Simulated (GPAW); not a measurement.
# X-ray absorption near the S K edge of BaS₃ by site

BaS₃ (space group P4̄2₁m, No. 113), a = 6.952 Å and c = 4.216 Å. The S K edge was computed with LDA in GPAW, from dipole transitions into the empty bands. One of the 16 atoms of the repeated cell carries a full core hole. Each line is drawn as a Gaussian of 0.9 eV full width that widens to 3.5 eV at 25 eV.

Each curve counts energy from its own lowest empty level and is scaled to a mean of 1 over the first 20 eV.

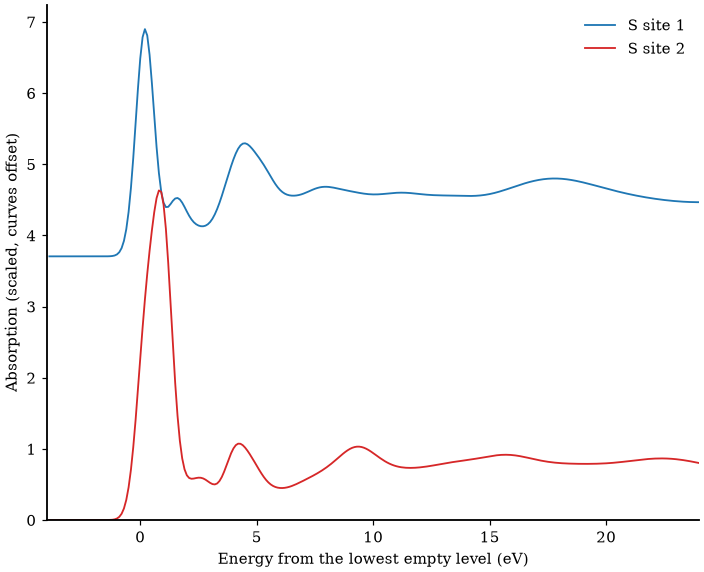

| site | nearest neighbours | strongest maximum (eV) |
| --- | --- | --- |
| S 1 | one S at 2.07 Å | 0.2 |
| S 2 | two S at 2.07 Å | 0.8 |

The computed threshold of site 2 lies 1.32 eV above that of site 1; on a photon-energy axis the curves would be shifted by as much. The crystal has two inequivalent S sites, all shown here. The structure is taken as given: this run doesn't tell whether it is the form that the compound takes at room conditions.

Run times and hardware (GPAW, LDA, BaS3, cutoff 430 eV), all on 4 MPI ranks of Arm Neoverse V2, shared host:

| run | atoms | k-mesh | spectrum's k-mesh | empty bands | core hole | runs | wall time |
| --- | --- | --- | --- | --- | --- | --- | --- |
| SCF | 8 | 4×4×6 | – | – | – | 1 | 38 s |
| core-level spectrum | 16 | 3×3×3 | 4×4×4 | 244 | FCH | 2 | 15 to 16 min each |
